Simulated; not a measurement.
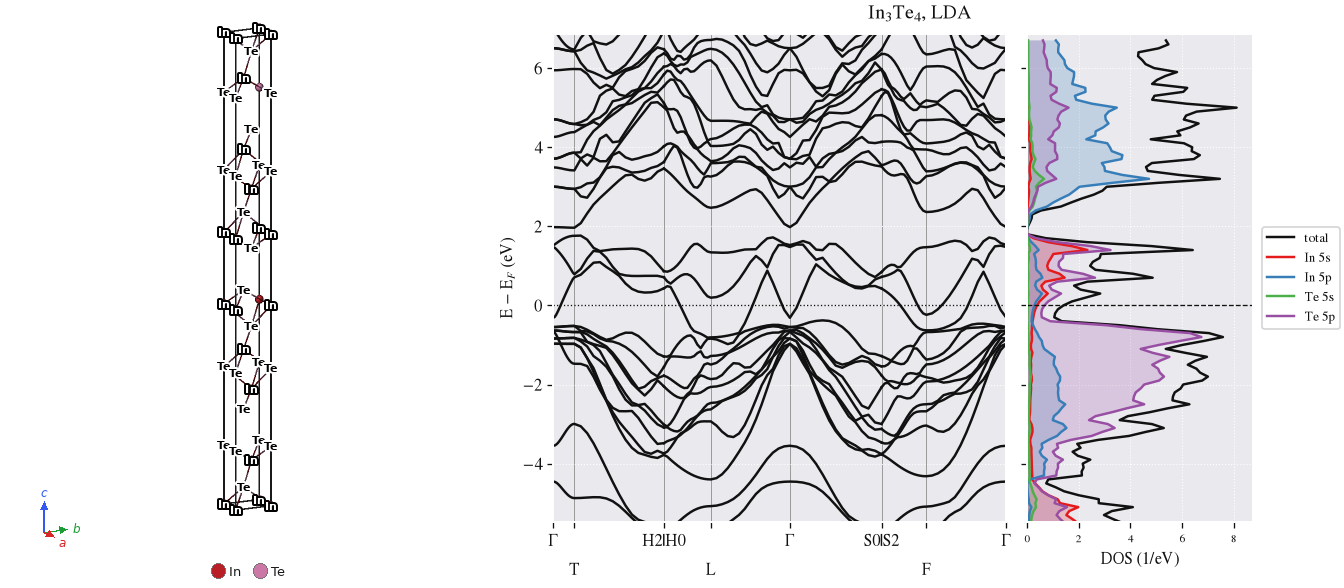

Band structure and density of states, beside the structure. Energies are counted from the Fermi level. The partial curves are projected on Löwdin-orthogonalised atomic shells.

The material is In3Te4, space group R-3m, 7 atoms in the cell.

Computed with an electronic-structure code: DFT LDA, scalar-relativistic, plane waves, PAW, no spin polarisation, 12×12×12 k mesh, Gaussian smearing of 0.1 eV.

### Metal, semiconductor or insulator?

A metal: 2 bands cross the Fermi level along this path.

### What carries the states at the Fermi level?

By projected weight, the states within 0.3 eV of the Fermi level are Te 5p (50 %), In 5s (25 %) and In 5p (20 %).

### Which levels at Γ lie nearest to the Fermi level?

At Γ the nearest levels lie 0.31 eV below and 1.48 eV above the Fermi level.

The LDA single point behind this (7 atoms in its input) took 2.3 min (wall time) on 4 threads of Arm Neoverse V2, with a peak memory of 3.3 GiB. The host was shared, and the program was a development build.
